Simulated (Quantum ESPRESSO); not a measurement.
# W (Tungsten): vibrational entropy S against temperature, fitted and tested on a withheld row

System: W (Tungsten), 1 W in the cell, space group Im-3m. Cell as run: a = 2.757, b = 2.757, c = 2.757 Å, angles 70.5, 109.5, 70.5°, 1 atoms. From the study “W (Tungsten): from the cell to the phonon bands”.

Method: DFT PBE, scalar-relativistic, plane waves, PseudoDojo norm-conserving pseudopotentials (Quantum ESPRESSO 7.5). Settings shared by all rows: cutoff 81 Ry, 16×16×16 k-mesh, Marzari-Vanderbilt occupations, smearing width 0.02 Ry, 4×4×4 q-mesh, acoustic sum rule “simple”, DOS mesh 20×20×20. These are harmonic frequencies at zero temperature: anharmonic shifts and linewidths and thermal expansion are left out. Spin-orbit coupling is left out, which can matter for the heavy elements here.

Harmonic thermodynamic functions per atom, summed over the density of states scaled to three modes an atom; melting is ignored.

Computed values, one withheld:

| temperature (K) | vibrational entropy S (J/mol-atom/K) |
| --- | --- |
| 0 | 0.00 |
| 50 | 2.18 |
| 100 | 10.14 |
| 200 | 23.92 |
| 300 | 33.30 |
| 400 | 40.21 |
| 500 | 45.65 |
| 600 | ? |
| 700 | 53.94 |
| 800 | 57.24 |
| 900 | 60.16 |
| 1000 | 62.78 |

Q: Fit the rows given and predict the vibrational entropy S at temperature = 600 K.

**Law.** At high temperature the harmonic entropy is S = 3R [ln(T/θ₀) + 1] + b/T², with kθ₀ the geometric mean of ħω, so S − 3R ln T is a straight line in 1/T² (3R = 24.943 J/(mol K), T in K). Only rows from 300 K up are used. In symbols, S − 3R ln T = c0 + c1 (10⁴/T²), with vibrational entropy S in J/mol-atom/K.

**Fit.** Least squares on 7 rows: the means are 0.0388556 for 10⁴/T² and -109.368 for S − 3R ln T; the sums about the means are Sxx = 0.00819644 and Sxy = 0.0448951. So c1 = Sxy/Sxx = 5.4774 and c0 = -109.368 − c1 × 0.0388556 = -109.58.

```csv
temperature (K),10⁴/T²,S − 3R ln T,computed,fit,computed − fit
300,0.11111,-108.9717,33.30,33.300,0.000
400,0.0625,-109.2375,40.21,40.210,0.000
500,0.04,-109.3635,45.65,45.653,-0.003
700,0.020408,-109.4662,53.94,53.938,0.002
800,0.015625,-109.4969,57.24,57.243,-0.003
900,0.012346,-109.5149,60.16,60.162,-0.002
1000,0.01,-109.5229,62.78,62.778,0.002
```

The intercept is 3R (1 − ln θ₀), so θ₀ = exp(1 − c0/3R) = 220 K, or 153 cm⁻¹.

**Prediction.** At temperature = 600 K, 10⁴/T² = 0.027778, the fit gives S − 3R ln T = -109.4278, so the law predicts 50.133 J/mol-atom/K. The computed value is 50.13 J/mol-atom/K, within one unit of its last digit of the prediction. The row lies between fitted rows, so this is an interpolation.

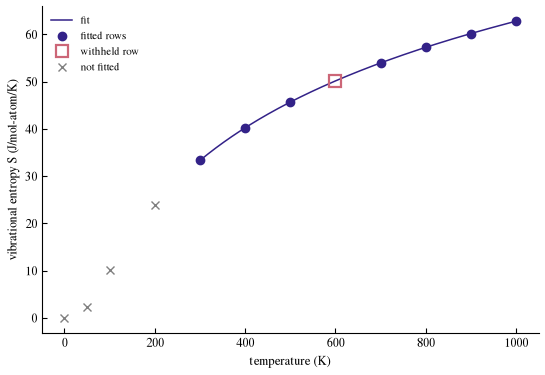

The rows, the fitted law and the withheld row.

Wall times in the study that this comes from, which may hold more runs than are used here (PBE, W, 1 atom, k-mesh 16×16×16, cutoff 81 Ry), on shared hosts:

| program | run | q-mesh | hardware | wall time |
| --- | --- | --- | --- | --- |
| Quantum ESPRESSO's pw.x | SCF | – | 4 MPI ranks of Arm Neoverse V1 | 10 s |
| Quantum ESPRESSO's ph.x | phonons by linear response | 4×4×4 | 4 MPI ranks of Arm Neoverse V1 | 53 min |
| Quantum ESPRESSO's matdyn.x | phonon density of states | 4×4×4 | 1 thread of Arm Neoverse V1 | 4 s |

Each time is that of one step. Some steps read the files of earlier runs, which need not all be listed here.

[Host names and launcher messages were left out of these logs when they were recorded.]

[Logs are printed without paths, hosts, clocks, repeated set-up lines and the standing remarks that a program may print on its own settings, such as how far it seeks lower states.]

[Hosts, paths, dates, database ids (printed as entryN), source tags and the programs' standing remarks are cut or masked in the printed files.]
